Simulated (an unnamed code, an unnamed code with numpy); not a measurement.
# SrGaSiH: doping and the phonons, part 3 of 3

Wanted: phonon shifts of SrGaSiH against carrier density. The cell was relaxed beforehand at this level; its volume lies 8.2 % under that of the starting entry.

unnamed code; DFT LDA, scalar-relativistic, plane waves, PAW.

So far. Step 2 (Tight relaxation): Little changed from the start: no atom moved by 0.005 Å and no cell edge by 0.1 %. The relaxed cell has a = 4.109, c = 4.768 Å (conventional setting).

## (14) Phonons, charge 0.24 e/cell

Contents of input.yaml:

```yaml
crystal:
  lattice:
    - [4.1094412166, 0.0, 0.0]
    - [-2.0547206083, 3.5588804889, 0.0]
    - [0.0, 0.0, 4.7675703566]
  atoms:
    - { symbol: Sr, position: [0.0, 0.0, -0.0046220311] }
    - { symbol: Ga, position: [0.6666666667, 0.3333333333, 0.546151658] }
    - { symbol: Si, position: [0.3333333333, 0.6666666667, 0.4439184959] }
    - { symbol: H, position: [0.6666666667, 0.3333333333, 0.9114518772] }
total_charge: 0.24
kpoints:
  mp_grid: { grid: [9, 9, 8] }
hamiltonian:
  xc: lda
scf:
  occupations: { method: fermi_dirac, width: 0.1 }
  n_extra_bands: 10
output:
  eigenvalues: true
phonons:
  method: dfpt
```

On the command line:

```sh
$ dft run input.yaml --threads 4 --pin off --max-ram 8192MiB --backend cpu --events-out ev --progress --plain --runs-dir out
```

Numbers of over 12 decimals in the logs are rounded to 6 here.

Output:

```text
[...]
Crystal: 4 atoms, lattice volume = 69.726 Å³
Basis set: ecut = 420 eV, 1347 PW (Γ), exchange–correlation on 60×60×64 points (8 copies of the dense FFT grid, shifted against one another)
Bands: 24, of which v1, the nominal top of the filled ones, is band 14 counted from 1 (13 counted from 0)
Symmetry: 6 space group operations
k-points: 185 of 648 (irreducible under 2 space group operations, time reversal used)
[...]
k-point 1: bands = [... 10 lower, 3.7747, 7.1903, 7.7973, 7.7973, 9.5825, 11.3542, 11.3542, 12.8111, ... 6 higher]
  k-point 2: bands = [... 10 lower, 3.0744, 7.8032, 7.9648, 7.9648, 9.8334, 10.7733, 10.7733, 12.1451, ... 6 higher]
  k-point 184: bands = [... 10 lower, 2.5610, 4.2309, 5.8227, 7.1437, 11.5014, 11.9832, 12.6072, 12.9383, ... 6 higher]
[...]
ASR residual: 2.760e-5 → 0.000e0 eV/Å²; symmetrization residual: 9.327e-6 eV/Å²
  ASR residual per site (eV/Å²): 2.76e-5 1.31e-5 2.65e-6 5.78e-6
[...]
[key lines of the parts left out:]
SCF converged after 13 iterations
Free energy (F): -7779.507178 eV
Fermi energy:    7.948438 eV
```

Wall time 59 s (4 threads of Arm Neoverse V2, shared host); peak memory 1 GiB; 3.7 min of CPU time.

## (15) Ground state, charge 0.6 e/cell

Changes to input.yaml since step 14:

```diff
@@ -10,3 +10,3 @@
     - { symbol: H, position: [0.6666666667, 0.3333333333, 0.9114518772] }
-total_charge: 0.24
+total_charge: 0.6
 kpoints:
@@ -19,4 +19,5 @@
 output:
+  forces: true
+  stress: true
   eigenvalues: true
-phonons:
-  method: dfpt
+  populations: true
```

Output:

```text
[...]
Crystal: 4 atoms, lattice volume = 69.726 Å³
Basis set: ecut = 420 eV, 1347 PW (Γ)
Bands: 24, of which v1, the nominal top of the filled ones, is band 14 counted from 1 (13 counted from 0)
Symmetry: 6 space group operations
[...]
k-points: 81 of 648 (time reversal used)
[...]
k-point 2: bands = [... 10 lower, 3.1200, 7.8189, 7.9820, 7.9820, 9.8578, 10.8546, 10.8546, 12.2473, ... 6 higher]
  k-point 80: bands = [... 10 lower, 1.2191, 4.4185, 5.3117, 7.2367, 11.1556, 13.0538, 13.2351, 14.0158, ... 6 higher]
--- Löwdin populations: 4 sites ---
  site symbol       q [e]
     0     Sr      8.2122
     1     Ga     13.4300
     2     Si      4.3317
     3      H      1.2056
  spilling = 0.008045 (of n_electrons = 27.400000)
[key lines of the parts left out:]
SCF converged after 9 iterations
Free energy (F): -7782.324977 eV
Fermi energy:    7.732673 eV
P = ⅓ Tr σ = 7.4104 GPa (74.104 kbar)
```

The job ended after 4.7 s (4 threads; peak memory 0.48 GiB).

## (16) Phonons, charge 0.6 e/cell

Changes to input.yaml since step 15:

```diff
@@ -19,5 +19,4 @@
 output:
-  forces: true
-  stress: true
   eigenvalues: true
-  populations: true
+phonons:
+  method: dfpt
```

Output:

```text
[...]
Crystal: 4 atoms, lattice volume = 69.726 Å³
Basis set: ecut = 420 eV, 1347 PW (Γ), exchange–correlation on 60×60×64 points (8 copies of the dense FFT grid, shifted against one another)
Bands: 24, of which v1, the nominal top of the filled ones, is band 14 counted from 1 (13 counted from 0)
Symmetry: 6 space group operations
k-points: 185 of 648 (irreducible under 2 space group operations, time reversal used)
[...]
k-point 1: bands = [... 10 lower, 3.8147, 7.2137, 7.8195, 7.8195, 9.6144, 11.4285, 11.4285, 12.9097, ... 6 higher]
  k-point 2: bands = [... 10 lower, 3.1199, 7.8189, 7.9820, 7.9820, 9.8578, 10.8546, 10.8546, 12.2473, ... 6 higher]
  k-point 184: bands = [... 10 lower, 2.5790, 4.2895, 5.8711, 7.1652, 11.5622, 12.0826, 12.7010, 13.0089, ... 6 higher]
[...]
ASR residual: 2.184e-5 → 0.000e0 eV/Å²; symmetrization residual: 4.656e-6 eV/Å²
  ASR residual per site (eV/Å²): 1.01e-5 2.18e-5 2.02e-5 1.10e-5
[...]
[key lines of the parts left out:]
SCF converged after 12 iterations
Free energy (F): -7782.324977 eV
Fermi energy:    7.732658 eV
```

Run time: 58 s. Hardware: 4 threads; peak memory 0.99 GiB.

## (17) The series

This step: DFT LDA, scalar-relativistic, plane waves, PAW (unnamed code with numpy post-processing).

At the cell of the ground state; adiabatic phonons, no LO-TO term. Series, by row:

```csv
cell charge x on a uniform background (positive: holes) (e/cell),carriers (cm^-3),pressure change (GPa),gap between the band sets (eV),Fermi level - valence top (eV),largest force component (eV/Å),highest Γ mode (cm⁻¹),lowest optical Γ mode (cm⁻¹),lowest mode off Γ (cm⁻¹)
-0.6,8.61e21,-6.375,0.2891,1.176,0.4936,1066,126.8,-
-0.24,3.44e21,-2.618,0.2699,0.7852,0.2034,1091,132.6,-
-0.08,1.15e21,-0.861,0.2566,0.4568,0.0664,1108,134.4,-
0,0,-0.005,0.2458,-,0.0064,1132,136.1,-
0.08,1.15e21,0.915,0.2687,-0.4926,0.0271,1128,136.6,-
0.24,3.44e21,2.868,0.3056,-0.7397,0.0776,1111,135.9,-
0.6,8.61e21,7.411,0.3833,-0.9595,0.2495,1087,134.5,-
```

The frequency by cell charge x on a uniform background (positive: holes):

```csv
cell charge x on a uniform background (positive: holes) (e/cell),highest Γ mode (cm⁻¹),lowest optical Γ mode (cm⁻¹)
-0.600,1066,127
-0.240,1091,133
-0.080,1108,134
0.000,1132,136
0.080,1128,137
0.240,1111,136
0.600,1087,134
```

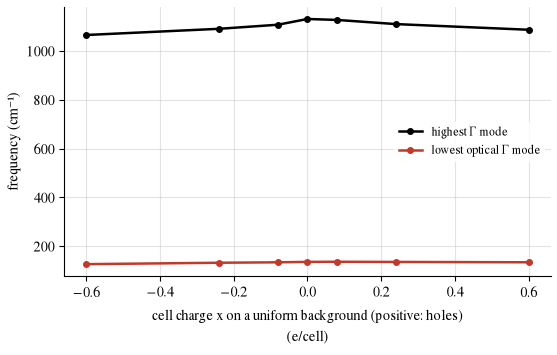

Frequency against cell charge x on a uniform background (positive: holes).

## (18) What came out

```yaml
cell_charge_x_on_a_uniform_background_positive_holes_e_cell_first_and_last: -0.6 and 0.6
pressure_change_gpa_first_and_last: -6.375 and 7.411
gap_between_the_band_sets_ev_first_and_last: 0.2891 and 0.3833
fermi_level_valence_top_ev_first_and_last: 1.176 and -0.9595
largest_force_component_ev_a_first_and_last: 0.4936 and 0.2495
highest_gamma_mode_cm_minus1_first_and_last: 1066 and 1087
lowest_optical_gamma_mode_cm_minus1_first_and_last: 126.8 and 134.5
```

What this shows: With electrons at 8.6e21 cm⁻³ the highest zone-centre frequency falls by 5.8 %. With holes at 8.6e21 cm⁻³ the highest zone-centre frequency falls by 3.9 %. The highest zone-centre frequency goes from 1132 to 1087 cm⁻¹ at the last point. Frequencies are ranked by size, not followed by pattern, so where modes cross a single mode can soften far more than these figures show. In the members of the series only the zone centre was solved for the phonons. The ions stay at the places of the neutral crystal. The added charge is neutralised by a uniform background, so no dopant atoms are present, and the pressure of such a cell depends on that convention. Spin–orbit coupling is left out, which can shift and split bands of the heavier elements.

[Launcher and loader lines and one remark on files are left out of these logs.]

[Logs are printed without paths, hosts, clocks, repeated set-up lines and the standing remarks that a program may print on its own settings, such as how far it seeks lower states.]

[Hosts, paths, dates, database ids (printed as entryN), source tags and the programs' standing remarks are cut or masked in the printed files.]
